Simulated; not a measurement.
# Run report: CH8ClNSi, single-point calculation

- system: CH8ClNSi
- method: RKS PBE0-D4/def2-TZVPP

The geometry is a transition state. The reaction was set up to form Si1–N7 and C2–H6 and to break Si1–C2 and H6–N7 (atoms counted from 1 in the order of the input); sticks are drawn by distance alone. The geometry comes from this level: PBE0-D4/def2-TZVP.

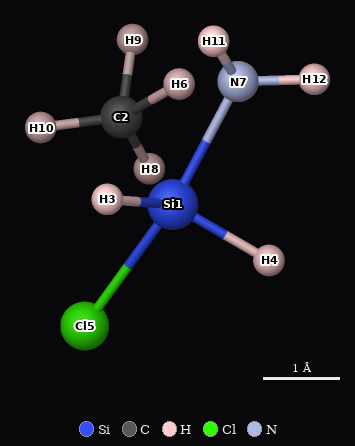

Fig. 1: The structure as given in the input (ball-and-stick view, seen at a tilt; atoms are numbered from 1 in the order of the input). Bond lengths as drawn: Cl–Si 2.17 Å, C–H 1.09 to 1.29 Å, H–N 1.01 Å, H–Si 1.48 Å and N–Si 1.88 Å.

**Summary**

| quantity | value |
| --- | --- |
| outcome | converged |
| total energy | −23048.5728 eV |
| mean-field energy | −23048.3601 eV |
| dispersion energy | −0.2127 eV |
| SCF solution under orbital rotations | stable |
| HOMO | −7.42 eV |
| LUMO | −0.34 eV |
| hardware | 4 threads of Arm Neoverse V2, 23 GiB of memory available, shared host |
| wall time | 2.7 s (CPU time 10 s) |
| peak memory | 0.66 GiB |

**Input**
```yaml
crystal:
  periodic: [false, false, false]
  atoms:
    - {symbol: Si, position_ang: [-0.864637, 0.285570, -0.357705]}
    - {symbol: C, position_ang: [0.515738, -1.137723, 0.613310]}
    - {symbol: H, position_ang: [-0.935795, 0.212724, -1.834370]}
    - {symbol: H, position_ang: [-1.597239, 1.198621, 0.549493]}
    - {symbol: Cl, position_ang: [-2.329978, -1.296023, -0.110036]}
    - {symbol: H, position_ang: [0.818343, 0.044503, 0.210077]}
    - {symbol: N, position_ang: [0.686826, 1.351232, -0.368013]}
    - {symbol: H, position_ang: [-0.071278, -1.295194, 1.515777]}
    - {symbol: H, position_ang: [1.577756, -1.132935, 0.906168]}
    - {symbol: H, position_ang: [0.374278, -1.955576, -0.089457]}
    - {symbol: H, position_ang: [1.119310, 1.554132, -1.258360]}
    - {symbol: H, position_ang: [0.706578, 2.170669, 0.223115]}
basis:
  gaussian: {orbitals: def2-TZVPP}
hamiltonian: {xc: pbe0, dispersion: d4}
output: {orbitals: {seedname: orbitals}}
```

Command:
```bash
dft run in.yaml --threads 4 --pin off --events-out ev --progress --plain --max-ram 9574MiB
```

**Output**
```
Functional definition: PBE0
  name "PBE0"
  cite "Adamo & Barone, J. Chem. Phys. 110, 6158 (1999) doi:10.1063/1.478522"
  cite "Perdew, Burke & Ernzerhof, Phys. Rev. Lett. 77, 3865 (1996) doi:10.1103/PhysRevLett.77.3865"
  parent pbe
  parameter a = 0.25
  parameter kappa = 0.804
  parameter beta = 0.06672455060314922
  exchange = (1 - a)*pbe_x(kappa = kappa, mu = beta*pi^2/3) + a*exact_x
  correlation = pbe_c(beta = beta)
1423 factors; their error is unknown
mean field evaluation 1: about -23039.6248 eV, gradient 6.6e1 eV
mean field evaluation 2: about -23033.5258 eV, gradient 8.1e1 eV
mean field evaluation 4: about -23048.2702 eV, gradient 4.4e0 eV
mean field evaluation 8: about -23048.3142 eV, gradient 5.5e-2 eV
mean field evaluation 16: about -23048.3600 eV, gradient 4.5e-5 eV
mean field -23048.36002768 eV, -847.0116082779 hartree, gradient 4.5e-5 eV, S^2 0.000000; 0 other end points of the search recorded, 0 dependent functions left out
reference -23048.36005885 eV, -847.0116094230 hartree; 26, 26 occupied and 232, 232 virtual orbitals, 1423 factors
Total energy: -23048.57277766 eV, -847.0194266951 hartree
```

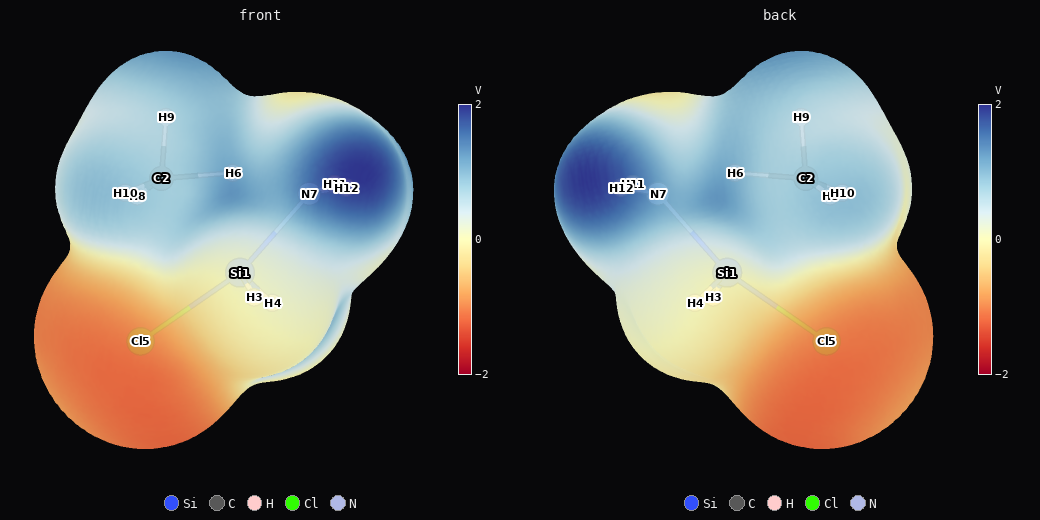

Fig. 2: The molecular electrostatic potential painted on the density surface at 0.002 e/bohr³, seen face on and from behind; red is negative and blue positive.

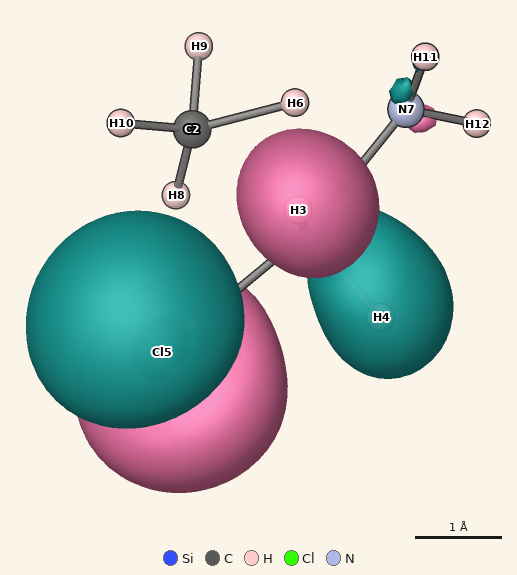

Fig. 3: The HOMO−1 at ±0.08 Å⁻³ᐟ² (teal and pink are the two phases), seen at a tilt. Its energy is −7.84 eV.

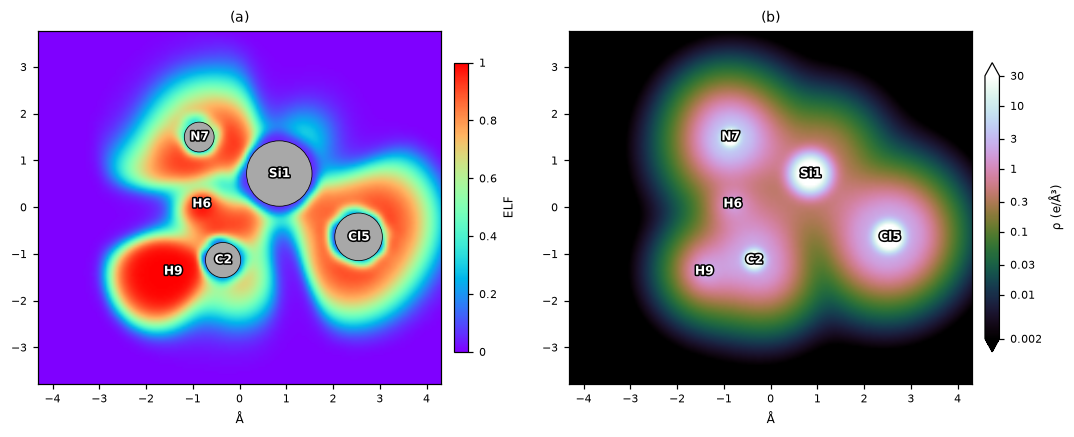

Fig. 4: (a) electron localisation function; (b) electron density on the plane of atoms H6, C2 and H9. Grey discs, where drawn, cover atomic cores. Atoms in the plane: Si, C, Cl, H and N. C2···Si1 (2.21 Å): ρ at the midpoint is about 0.51 e/Å³, with its minimum of 0.43 e/Å³ about 1.4 Å from C; the ELF peaks at about 0.90 between the atoms. Si–N (1.88 Å): ρ is about 0.85 e/Å³ halfway; the ELF peaks at about 0.90 between the atoms (a shared but strongly polarised pair). C–H (1.10 Å): ρ is about 1.9 e/Å³ halfway; the ELF climbs to about 1 towards the hydrogen, as it does in any bond to H; a covalent bond by its length.

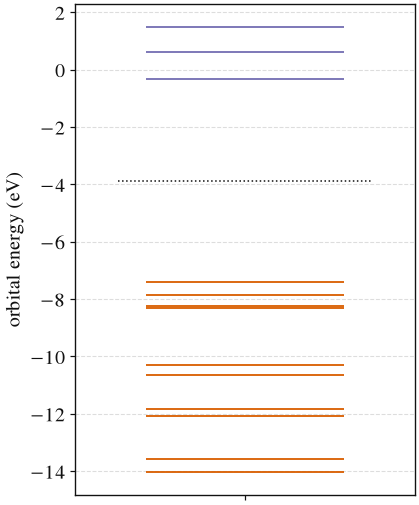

Fig. 5: Orbital energies near the frontier; the dotted line parts filled from empty levels, and levels within 0.02 eV of each other stand side by side. Highest filled −7.42 eV, lowest empty −0.34 eV, 7.08 eV apart.
